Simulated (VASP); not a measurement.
# Core levels calculation, with input and output: TiO (part 1 of 2)

TiO (P-62m, 6 atoms in the cell), computed with Kohn-Sham DFT of a periodic cell, SCAN with rVV10, VASP PAW PBE potentials, recommended, no spin polarisation (VASP 6.6.1).

The structure derives from a Materials Project entry.

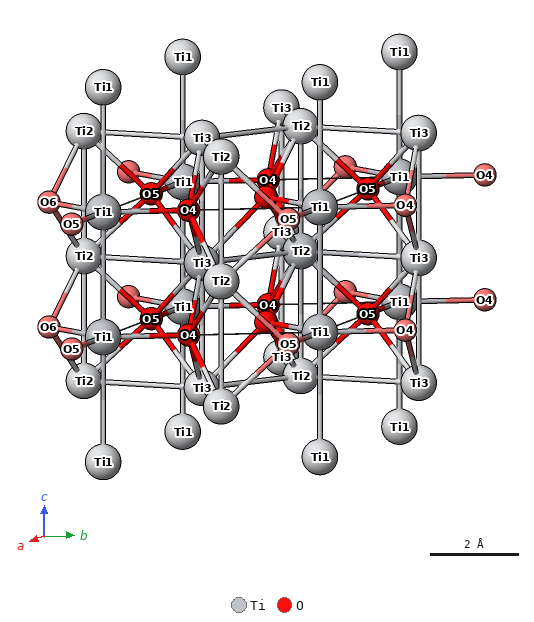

Fig. 1: The input geometry (ball-and-stick view of the cell of the calculation, seen slightly off an axis; neighbours outside the cell are drawn fainter; atoms are numbered from 1 in the order of the input).

INCAR:
```
SYSTEM = TiO
PREC = Medium
ENCUT = 520
EDIFF = 1E-6
ISMEAR = -1
SIGMA = 0.1
LREAL = .FALSE.
LASPH = .TRUE.
NELM = 60
ALGO = Normal
ISIF = 2
LWAVE = .FALSE.
LCHARG = .FALSE.
METAGGA = SCAN
LMIXTAU = .TRUE.
LUSE_VDW = .TRUE.
IVDW_NL = 2
BPARAM = 15.7
CPARAM = 0.0093
ICORELEVEL = 1
```

KPOINTS:
```
regular mesh
0
Monkhorst
  6 6 9
  0 0 0
```

POSCAR:
```
TiO
1.0
    4.9890877720      0.0000000000      0.0000000000
   -2.4945438860      4.3206767523      0.0000000000
    0.0000000000      0.0000000000      2.8733134400
Ti O
3 3
Direct
    0.0000000000      0.0000000000      0.0000000000
    0.3333333333      0.6666666667      0.5000000000
    0.6666666667      0.3333333333      0.5000000000
    0.0000000000      0.3944407600      0.0000000000
    0.3944407600      0.0000000000      0.0000000000
    0.6055592400      0.6055592400      0.0000000000
```

Command:
```bash
cat potpaw_PBE.64/Ti_sv/POTCAR potpaw_PBE.64/O/POTCAR > POTCAR
mpirun -np 1 vasp_std > vasp.out
```

OSZICAR:
```
N       E                     dE             d eps       ncg     rms          rms(c)
DAV:   1     0.764543629252E+03    0.76454E+03   -0.28165E+04  3840   0.215E+03
DAV:   2     0.274274797372E+02   -0.73712E+03   -0.72482E+03  3896   0.638E+02
DAV:   3    -0.100460358542E+03   -0.12789E+03   -0.12669E+03  6088   0.232E+02
DAV:   4    -0.109245930620E+03   -0.87856E+01   -0.86142E+01  5680   0.585E+01
DAV:   5    -0.109689483129E+03   -0.44355E+00   -0.44347E+00  5608   0.113E+01    0.294E+01
DAV:   6    -0.833579629439E+02    0.26332E+02   -0.76849E+01  5496   0.914E+01    0.767E+00
DAV:   7    -0.827157068692E+02    0.64226E+00   -0.14213E+01  5928   0.237E+01    0.703E+00
DAV:   8    -0.827311391019E+02   -0.15432E-01   -0.54107E+00  5728   0.128E+01    0.424E+00
DAV:   9    -0.840136133556E+02   -0.12825E+01   -0.14162E+00  4936   0.108E+01    0.133E+00
DAV:  10    -0.825988683246E+02    0.14147E+01   -0.10568E+00  4328   0.985E+00    0.361E-01
DAV:  11    -0.829794360900E+02   -0.38057E+00   -0.36693E-01  4720   0.525E+00    0.543E-01
DAV:  12    -0.830153571210E+02   -0.35921E-01   -0.52931E-02  4480   0.220E+00    0.310E-01
DAV:  13    -0.830222807594E+02   -0.69236E-02   -0.17805E-02  4744   0.111E+00    0.140E-01
DAV:  14    -0.830173685298E+02    0.49122E-02   -0.23991E-02  4424   0.142E+00    0.118E-01
DAV:  15    -0.830241203654E+02   -0.67518E-02   -0.66098E-03  4312   0.714E-01    0.829E-02
DAV:  16    -0.830245543219E+02   -0.43396E-03   -0.20190E-03  4752   0.376E-01    0.196E-02
DAV:  17    -0.830244708253E+02    0.83497E-04   -0.12552E-03  4328   0.369E-01    0.282E-02
DAV:  18    -0.830244958110E+02   -0.24986E-04   -0.10488E-04  4872   0.100E-01    0.219E-02
DAV:  19    -0.830244821169E+02    0.13694E-04   -0.53325E-05  4624   0.544E-02    0.936E-03
DAV:  20    -0.830244739651E+02    0.81518E-05   -0.26519E-05  4856   0.349E-02    0.449E-03
DAV:  21    -0.830244453437E+02    0.28621E-04   -0.19101E-05  4392   0.333E-02    0.457E-03
DAV:  22    -0.830244451793E+02    0.16439E-06   -0.66098E-06  4096   0.232E-02
   1 F= -.83024445E+02 E0= -.83011719E+02  d E =-.254523E-01
```

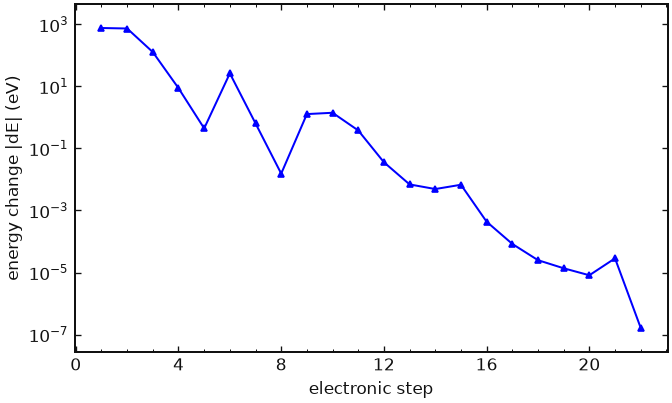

Fig. 2: Convergence of the self-consistent field: energy change |dE| against the electronic step. It takes 22 electronic steps. The density is held fixed in the first few steps, and dE rises again when its update begins.

Parts of OUTCAR:
```
SYSTEM = TiO
   PREC = Medium
   ENCUT = 520
   EDIFF = 1E-6
   ISMEAR = -1
   LREAL = .FALSE.
   LASPH = .TRUE.
   NELM = 60
   ISIF = 2
   METAGGA = SCAN
   IVDW_NL = 2
   BPARAM = 15.7

 ion  position               nearest neighbor table
   1  0.000  0.000  0.000-   5 1.97   4 1.97   6 1.97
   2  0.333  0.667  0.500-   5 2.10   5 2.10   4 2.10   4 2.10   6 2.10   6 2.10   3 2.88   3 2.88
                             3 2.88
   3  0.667  0.333  0.500-   4 2.10   4 2.10   5 2.10   5 2.10   6 2.10   6 2.10   2 2.88   2 2.88
                             2 2.88
   4  0.000  0.394  0.000-   1 1.97   3 2.10   3 2.10   2 2.10   2 2.10
   5  0.394  0.000  0.000-   1 1.97   2 2.10   2 2.10   3 2.10   3 2.10
   6  0.606  0.606  0.000-   1 1.97   2 2.10   2 2.10   3 2.10   3 2.10

  LATTYP: Found a hexagonal cell.
 ALAT       =     4.9890877720
 C/A-ratio  =     0.5759196012

  Lattice vectors:

 A1 = (   4.9890877720,   0.0000000000,   0.0000000000)
 A2 = (  -2.4945438860,   4.3206767523,   0.0000000000)
 A3 = (   0.0000000000,   0.0000000000,   2.8733134400)

Analysis of symmetry for initial positions (statically):
=====================================================================
 Subroutine PRICEL returns:
 Original cell was already a primitive cell.

 Routine SETGRP: Setting up the symmetry group for a
 hexagonal supercell.

 Subroutine GETGRP returns: Found 12 space group operations
 (whereof 12 operations were pure point group operations)
 out of a pool of 24 trial point group operations.

The static configuration has the point symmetry D_3h.

Analysis of symmetry for dynamics (positions and initial velocities):
=====================================================================
 Subroutine PRICEL returns:
 Original cell was already a primitive cell.

 Routine SETGRP: Setting up the symmetry group for a
 hexagonal supercell.

 Subroutine GETGRP returns: Found 12 space group operations
 (whereof 12 operations were pure point group operations)
 out of a pool of 24 trial point group operations.

The dynamic configuration has the point symmetry D_3h.

 Subroutine INISYM returns: Found 12 space group operations
 (whereof 12 operations are pure point group operations),
 and found     1 'primitive' translations

----------------------------------------------------------------------------------------

                                     Primitive cell

  volume of cell :      61.9378

  direct lattice vectors                    reciprocal lattice vectors
     4.989087772  0.000000000  0.000000000     0.200437444  0.115722612  0.000000000
    -2.494543886  4.320676752  0.000000000     0.000000000  0.231445224  0.000000000
     0.000000000  0.000000000  2.873313440     0.000000000  0.000000000  0.348030252

  length of vectors
     4.989087772  4.989087772  2.873313440     0.231445224  0.231445224  0.348030252

  position of ions in fractional coordinates (direct lattice)
     0.000000000  0.000000000  0.000000000
     0.333333333  0.666666667  0.500000000
     0.666666667  0.333333333  0.500000000
     0.000000000  0.394440760  0.000000000
     0.394440760  0.000000000  0.000000000
     0.605559240  0.605559240  0.000000000

  ion indices of the primitive-cell ions
   primitive index   ion index
                 1           1
                 2           2
                 3           3
                 4           4
                 5           5
                 6           6

----------------------------------------------------------------------------------------

 KPOINTS: regular mesh

Automatic generation of k-mesh.
 Grid dimensions read from file:
 generate k-points for:    6    6    9

 Generating k-lattice:

  Cartesian coordinates                     Fractional coordinates (reciprocal lattice)
     0.033406241  0.019287102  0.000000000     0.166666667  0.000000000  0.000000000
     0.000000000  0.038574204  0.000000000     0.000000000  0.166666667  0.000000000
     0.000000000  0.000000000  0.038670028     0.000000000  0.000000000  0.111111111

  Length of vectors
     0.038574204  0.038574204  0.038670028

  Shift w.r.t. Gamma in fractional coordinates (k-lattice)
     0.500000000  0.500000000  0.000000000

 Subroutine IBZKPT returns following result:
 ===========================================

 Found     60 irreducible k-points:

 Following reciprocal coordinates:
            Coordinates               Weight
  0.083333  0.083333  0.000000      6.000000
  0.250000  0.083333  0.000000     12.000000
  0.416667  0.083333  0.000000     12.000000
 -0.416667  0.083333  0.000000     12.000000
 -0.250000  0.083333  0.000000     12.000000
 -0.083333  0.083333  0.000000      6.000000
  0.250000  0.250000  0.000000      6.000000
  0.416667  0.250000  0.000000     12.000000
 -0.416667  0.250000  0.000000     12.000000
 -0.250000  0.250000  0.000000      6.000000
  0.416667  0.416667  0.000000      6.000000
 -0.416667  0.416667  0.000000      6.000000
  0.083333  0.083333  0.111111     12.000000
  0.250000  0.083333  0.111111     24.000000
  0.416667  0.083333  0.111111     24.000000
 -0.416667  0.083333  0.111111     24.000000
 -0.250000  0.083333  0.111111     24.000000
 -0.083333  0.083333  0.111111     12.000000
  0.250000  0.250000  0.111111     12.000000
  0.416667  0.250000  0.111111     24.000000
 -0.416667  0.250000  0.111111     24.000000
 -0.250000  0.250000  0.111111     12.000000
  0.416667  0.416667  0.111111     12.000000
 -0.416667  0.416667  0.111111     12.000000
 [... further k-points ...]
   k-points           NKPTS =     60   k-points in BZ     NKDIM =     60   number of bands    NBANDS=     32
   number of dos      NEDOS =    301   number of ions     NIONS =      6
   total plane-waves  NPLWV =  12544
   dimension x,y,z NGX =    28 NGY =   28 NGZ =   16
   dimension x,y,z NGXF=    40 NGYF=   40 NGZF=   24
   ions per type =               3   3
   NGX,Y,Z   is equivalent  to a cutoff of   9.33,  9.33,  9.26 a.u.
   NGXF,Y,Z  is equivalent  to a cutoff of  13.33, 13.33, 13.89 a.u.
 SYSTEM =  TiO
   PREC   = medium    normal or accurate (medium, high low for compatibility)
   ISTART =      0    job   : 0-new  1-cont  2-samecut
   ICHARG =      2    charge: 1-file 2-atom 10-const
   ISPIN  =      1    spin polarized calculation?
   LNONCOLLINEAR =      F non collinear calculations
   LSORBIT =      F    spin-orbit coupling
   LASPH  =      T    aspherical Exc in radial PAW
   ENCUT  =  520.0 eV  38.22 Ry    6.18 a.u.   9.28  9.28  5.34*2*pi/ulx,y,z
   NELM   =     60;   NELMIN=  2; NELMDL= -5     # of ELM steps
   EDIFF  = 0.1E-05   stopping-criterion for ELM
   LREAL  =      F    real-space projection
   EDIFFG = 0.1E-04   stopping-criterion for IOM
   NSW    =      0    number of steps for IOM
   IBRION =     -1    ionic relax: 0-MD 1-quasi-New 2-CG
   NFREE  =      0    steps in history (QN), initial steepest desc. (CG)
   ISIF   =      2    stress and relaxation
   ISYM   =      2    0-nonsym 1-usesym 2-fastsym
   POTIM  = 0.5000    time-step for ionic-motion
   TEBEG  =    0.0;   TEEND  =   0.0 temperature during run
   PSTRESS=    0.0 pullay stress
   NELECT =      54.0000    total number of electrons
   NUPDOWN=      -1.0000    fix difference up-down
   EMIN   =  10.00;   EMAX   =-10.00  energy-range for DOS
   EFERMI =   0.00;   METHOD = LEGACY
   ISMEAR =    -1;   SIGMA  =   0.10  broadening in eV -4-tet -1-fermi 0-gaus
   EFERMI_NEDOS =   21; number of points for ismear=-14 and -15
   IALGO  =     38    algorithm
   IMIX   =      4    mixing-type and parameters
     AMIX     =   0.40;   BMIX     =  1.00
     AMIX_MAG =   1.60;   BMIX_MAG =  1.00
  volume/ion in A,a.u.               =      10.32        69.66
  Fermi-wavevector in a.u.,A,eV,Ry     =   1.563942  2.955423 33.278709  2.445916
  Thomas-Fermi vector in A             =   2.666639
   LORBIT       =      0    0 simple, 1 ext, 2 COOP (PROOUT), +10 PAW based schemes
   METAGGA = SCAN    functional components
   LHFCALC =     F    Hartree Fock is set to
   AEXX    =    0.0000 exact exchange contribution
   IVDW_NL    =     2    kernel type
   BPARAM     =15.7000
   IVDW    =     0    specifies the selected vdW correction
   LEPSILON=     F    determine dielectric tensor
```

Time and hardware: the VASP run behind this (6 atoms in its input) needed 7.8 min (wall time) on one MPI rank of Intel Xeon Platinum 8175M (Skylake/Cascade Lake). The host was shared, so the time is rough.
